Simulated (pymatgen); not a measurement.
# Bi₂O₃: powder lines when the lattice is scaled

Bi₂O₃, monoclinic, space group Cm (No. 8), a = 7.004 Å, b = 3.797 Å, c = 7.346 Å and β = 110.0° (computed by DFT). Kinematic patterns for Cu Kα₁ radiation (1.5406 Å), computed for this cell and for copies with all axes scaled by −2.0 % and +2.0 %.

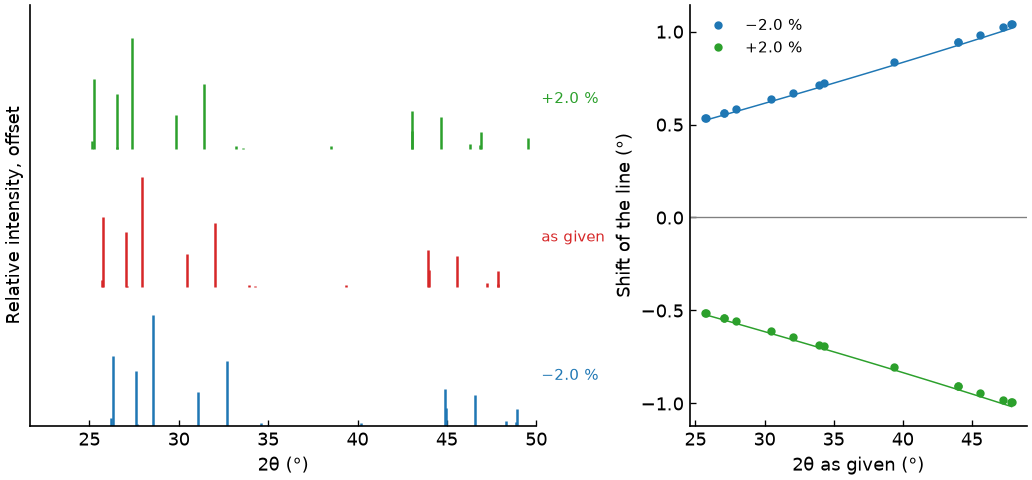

When every axis shrinks by 2.0 %, (201̄) at 25.68° moves by 0.53° and (020) at 47.88° by 1.04°. Differentiating Bragg's law gives Δ(2θ) = −2 tan θ · Δd/d (the curves on the right), so the same strain shifts lines at high angles most. That's why lattice constants are best taken from them. The structure is taken as given: this run doesn't tell whether it is the form that the compound takes at room conditions.

Measured cost of the runs behind these results (pymatgen, X-ray powder pattern, Bi2O3): 3 runs, 1.4 to 1.5 s each, on 1 thread of Arm Neoverse V1, shared host.
